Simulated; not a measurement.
# CdS (F-43m): V_Cd, q = −2, part 2 of 2

One charge state (−2) of a vacancy in CdS (F-43m), run in a cell of 24 host atoms with 1 Cd taken out.

Plane-wave PAW DFT, r2SCAN; relaxation and single points of a defect supercell at fixed charge in a uniform background.

So far: Starting point; Relaxation, r2SCAN.

**3. Levels and charges at this geometry**

Level of this step: plane-wave PAW DFT, r2SCAN; single point of a charged defect supercell on the structure relaxed with r2SCAN; PAW set soft_1.

This run also reports how far each state near the gap is spread.

File qm2.point/input.yaml:

```yaml
crystal:
  checkpoint: "../qm2.relax.run"
  host: checkpoint
total_charge: -2
basis:
  ecutwfc: 500
  xc_grid: 2
hamiltonian:
  xc: r2scan
  pseudopotentials: { kind: paw, paw: { folder: soft_1 } }
kpoints:
  mp_grid: { grid: [2, 2, 2], shift: [0.5, 0.5, 0.5] }
scf:
  occupations: { method: fixed }
  max_iter: 100
output:
  forces: true
  eigenvalues: true
  charged_corrections:
    epsilon: 6.49
    static_epsilon: 10.34
    defect_position: [0.5, 0.5, 0.666667]
  eigenstates: { localisation: true }
  populations: true
  band_densities: [{ bands: [v1, v1] }, { bands: [c1, c1] }]
  write_density: true
  write_potential: true
  volumetric_format: npy
  elf: true
checkpoint:
  read: "../qm2.relax.run"
  write: "../qm2.point.run"
  compress: false
  write_wavefunctions: false
  write_every: 100000
```

On the command line:

```bash
dft run input.yaml --threads 4 --pin off --max-ram 7536MiB --backend cpu --events-out ev --progress --plain --runs-dir out
```

Numbers of over 12 decimals in the logs are rounded to 6 here.

What it wrote:

```text
[...]
crystal.checkpoint: the structure is that of <dir>, a `relax` run, at its step 4: its result, under r2scan at a charge of -2 e; 23 atoms read, 0 with a starting moment; crystal.structure_sha256 for this input is
[...]
Crystal: 23 atoms, lattice volume = 609.484 Å³
Basis set: ecut = 500 eV, 15465 PW (Γ), exchange–correlation on 128×128×192 points (8 copies of the dense FFT grid, shifted against one another)
Bands: 177, of which v1, the nominal top of the filled ones, is band 147 counted from 1 (146 counted from 0)
Symmetry: 1 space group operations
[...]
k-points: 4 of 8 (time reversal used)
[...]
Stability of the state it starts from, as read at its close in the unpolarized treatment: not read negative (Ritz values of 1 − χ₀K, real part plus size of imaginary part, from 0.95 to 1.0, by its mixing steps under no symmetry)
[...]
SCF iter   1: F=—  HF=-101823.959672 eV  |F-HF|=—  |Δ(HF+E_count)|=         —  Δρ=9.86e-7  dr2=8.79e-9  dr2_τ=2.51e-10  ethr=9.47e-12  ⟨swp⟩=3.0  Hψ=1768  notcnv=0
[...]
SCF iter   2: F=-101823.959672 eV  HF=-101823.959672 eV  |F-HF|=2.11e-9  |Δ(HF+E_count)|=   2.56e-9  Δρ=6.31e-7  dr2=4.24e-9  dr2_τ=4.74e-11  ethr=2.99e-12  ⟨swp⟩=7.0  Hψ=3820  notcnv=0
SCF 1 converged in 2 iterations: F = -101823.959672 eV  dr2 = 4.24e-9
[...]
SCF converged after 2 iterations
Free energy (F): -101823.959672 eV
[...]
Internal energy: -101823.959672 eV  (E = F + TS)
E sigma→0 (E₀):  -101823.959672 eV
Fermi energy:    5.820300 eV
[...]
--- Forces (eV/Å), atoms counted from 1 ---
  atom   1  Cd    -0.00453028     0.00581635    -0.00492593
  atom   2  S      0.00502617     0.00683494     0.00154018
  [... 1 atom left out ...]
  atom   4  S     -0.00034234     0.00378090     0.00244445
  [... 1 atom left out ...]
  atom   6  S      0.00275172     0.00106216     0.00158003
  atom   7  Cd    -0.00213040    -0.00115816     0.00229450
  [... 1 atom left out ...]
  atom   9  Cd    -0.00331282    -0.00593165    -0.00190038
  atom  10  S      0.00135887    -0.00107771     0.00682332
  [... 2 atoms left out ...]
  atom  13  Cd     0.00171896     0.00427211    -0.00687814
  [... 1 atom left out ...]
  atom  15  Cd    -0.00016991    -0.00308270    -0.00381811
  atom  16  S      0.00561674     0.00418547     0.00725646
  [... 2 atoms left out ...]
  atom  19  Cd     0.00279160    -0.00305879     0.00074509
  [... 1 atom left out ...]
  atom  21  Cd    -0.00807082    -0.00846747     0.00212015
  [... 2 atoms left out ...]
  max |Σ_I F_I| component: 5.07e-4 eV/Å
--- Charged-cell corrections in eV (Makov–Payne, q = -2.000 e, ε = 6.490 of the electrons, 10.340 with the ions) ---
[...]
E_corr1          = +1.458760  (monopole, q²α_M/2εL)
  F Makov-Payne    = n/a  (the rows are of the electrons' constant alone; dft place-levels tells what screens the charge)
[...]
--- Band table (eV) ---
[...]
[... further k-points left out ...]
--- Löwdin populations: 23 sites ---
  site symbol       q [e]
     0     Cd     18.7314
     1      S      7.1523
  [... 1 atom left out ...]
     3      S      7.0799
  [... 1 atom left out ...]
     5      S      7.0938
     6     Cd     18.7298
  [... 1 atom left out ...]
     8     Cd     18.7407
     9      S      7.0824
  [... 2 atoms left out ...]
    12     Cd     18.7301
  [... 1 atom left out ...]
    14     Cd     18.7408
    15      S      7.0824
  [... 2 atoms left out ...]
    18     Cd     18.7299
  [... 1 atom left out ...]
    20     Cd     18.7394
  [... 2 atoms left out ...]
  spilling = 0.007770 (of n_electrons = 294.000000)
--- Band densities, each state counted as filled ---
  window                                       electrons  max residual (eV)  cut levels
  bands: [v1, v1]                               2.000000             1.2e-9           0
  bands: [c1, c1]                               2.000000             2.4e-5           0
```

Wall time 14 s (4 threads of AMD EPYC 9B14 (Zen 4), shared host); peak memory 2.7 GiB; 51 s of CPU time.

From eigenstates.tsv, first k-point; energies on the run's zero. The participation number counts the atoms that a state is spread over, of 23; bands count from 0.

```
spin  band  energy (eV)  occupation  participation  largest share on  share
both   141        5.047        2.00            8.0               S22   0.23
both   142        5.076        2.00            8.4                S6   0.28
both   143        5.252        2.00           11.7                S6   0.16
both   144        5.455        2.00            4.0                S4   0.45
both   145        5.693        2.00            9.1                S6   0.26
both   146        5.820        2.00            4.7               S10   0.31
both   147        8.004        0.00           22.3               Cd3   0.06
both   148        9.440        0.00           16.8               Cd1   0.11
both   149        9.501        0.00           20.3               Cd9   0.08
both   150        9.514        0.00           18.5               Cd9   0.08
both   151        9.555        0.00           20.0               Cd3   0.07
```

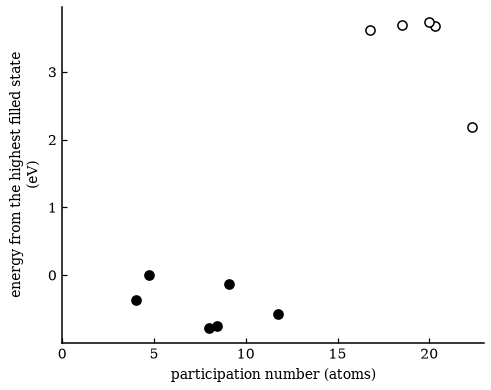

States next to the filling edge at the first k-point: energy against spread. Filled marks are occupied, open marks empty.

Under r2SCAN at the first k-point of a 2×2×2 shifted mesh, the highest filled state is spread over 5 of 23 atoms, and the lowest empty one, 2.18 eV above it, is spread over 22 of 23 atoms.

Löwdin populations of the atoms near the centre, and their excess over far atoms of the same element, which can also hold differences between inequivalent host sites (the log counts sites from 0):

```
atom  distance from the centre (Å)  electrons  excess
  S4                          2.40      7.080  -0.078
 S16                          2.42      7.082  -0.076
 S10                          2.43      7.082  -0.076
  S6                          2.46      7.094  -0.064
Cd21                          4.05     18.739   0.002
Cd19                          4.07     18.730  -0.008
Cd15                          4.07     18.741   0.003
 Cd9                          4.07     18.741   0.003
```

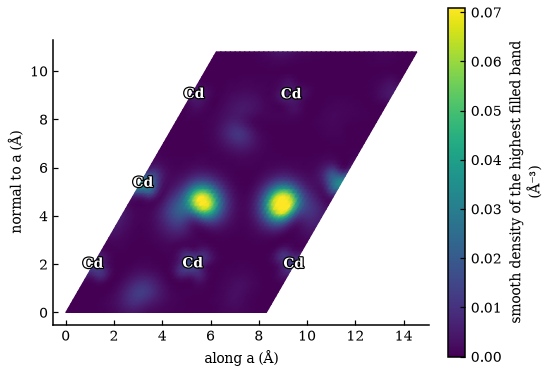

Smooth density of the highest filled band in the ac plane at fractional y = 0.500, through the centre, with atoms of Cd within 0.45 Å of it.

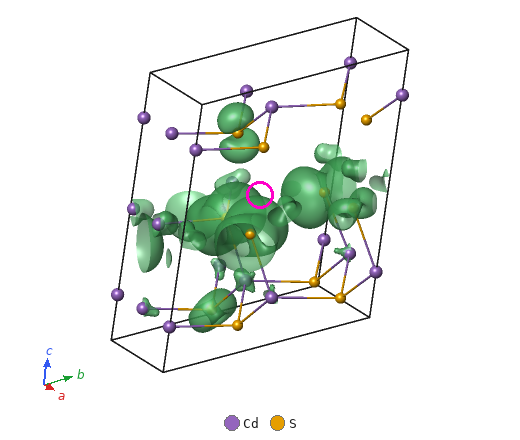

Surface of smooth density of the highest filled band = 0.01 Å⁻³, which holds about 70 % of the integral of its size. A ring marks the centre wherever it is empty. Bonds to atoms that aren't drawn are left out.

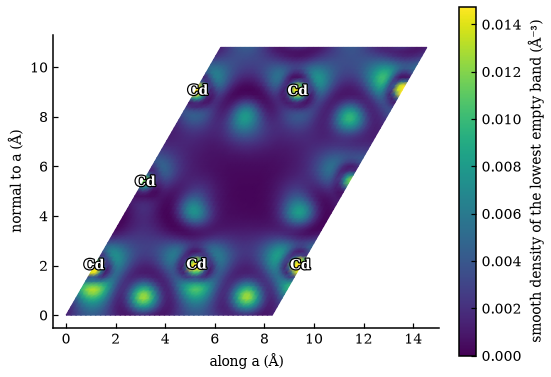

Smooth density of the lowest empty band in the ac plane at fractional y = 0.500, through the centre, with atoms of Cd within 0.45 Å of it.

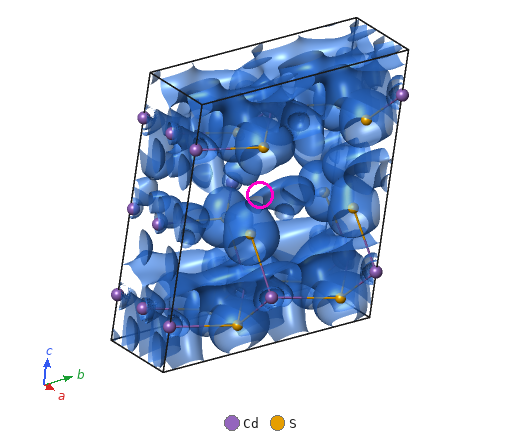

Surface of smooth density of the lowest empty band = 0.0031 Å⁻³, which holds about 70 % of the integral of its size. A ring marks the centre wherever it is empty. Bonds to atoms that aren't drawn are left out.

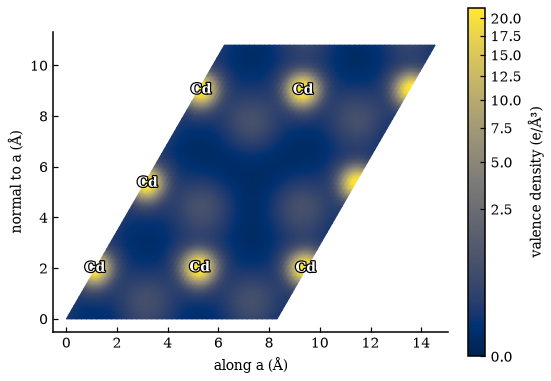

Valence density in the ac plane at fractional y = 0.500, through the centre, with atoms of Cd within 0.45 Å of it. It is the smooth field of the valence electrons, not physical close to the nuclei. The colour scale is stretched toward low values.

From the caveats of place-levels on the r2SCAN run of this state at a 2×2×2 shifted mesh, each cut to its opening words:

- charge −2: how wide its charge is, is not read beside other atoms or cores, and a band state would take no correction
- charge −2: its alignment with the host at atomic sites is doubtful: the mean over the far sites moves by +0.1203 eV from their farther parts to their nearer, more than [...]

**4. Results**

```
charge                                                                 : −2
total moment                                                           : none, the run has no spin polarisation
energy gained in the first finished relaxation of this state as set up : 0.80 eV, from the randomly displaced start
largest displacement from the ideal sites                              : 0.15 Å
atoms nearest to the centre                                            : S 2.40, S 2.42, S 2.43, S 2.46, Cd 4.05, Cd 4.07, Cd 4.07, Cd 4.07, Cd 4.08, Cd 4.08 Å
correction by place-levels, image charge and alignment (r2SCAN)        : 2.19 eV
highest filled state at the first k-point                              : spread over 5 of 23 atoms
lowest empty state at the first k-point                                : 2.18 eV above it, spread over 22 of 23 atoms
```

What this shows: At charge −2 the cell relaxes by 0.80 eV from its start (a figure that depends in part on that start) in its first finished relaxation; after the last one (r2SCAN) atoms stand up to 0.15 Å from the ideal sites; at the first k-point the highest filled state is spread over 5 of 23 atoms and the lowest empty one lies 2.18 eV above it. place-levels (r2SCAN) holds charge −2 at 0 μB, and puts (−1/−2) at 0.65 eV above the valence top, with a gap of 1.54 eV. The energy fell by 0.803 eV from the randomly displaced start; against the sites as typed, Cd17 ends farthest off, by 0.15 Å, once the mean shift is taken out. Keep in mind: the images are only 8.3 Å apart; r2SCAN makes the gap too small and tends to spread out bound carriers; spin–orbit coupling, which can matter with heavy atoms, is left out.

[Logs are printed without paths, hosts, clocks, repeated set-up lines and the standing remarks that a program may print on its own settings, such as how far it seeks lower states.]

[Hosts, paths, dates, database ids (printed as entryN), source tags and the programs' standing remarks are cut or masked in the printed files.]

[A defect's name tells the site on which it was built; relaxed atoms can leave that site.]

[For some hosts the program warned that the k-mesh of the response run may be too coarse for force constants and the static dielectric constant; such warnings are not shown here.]
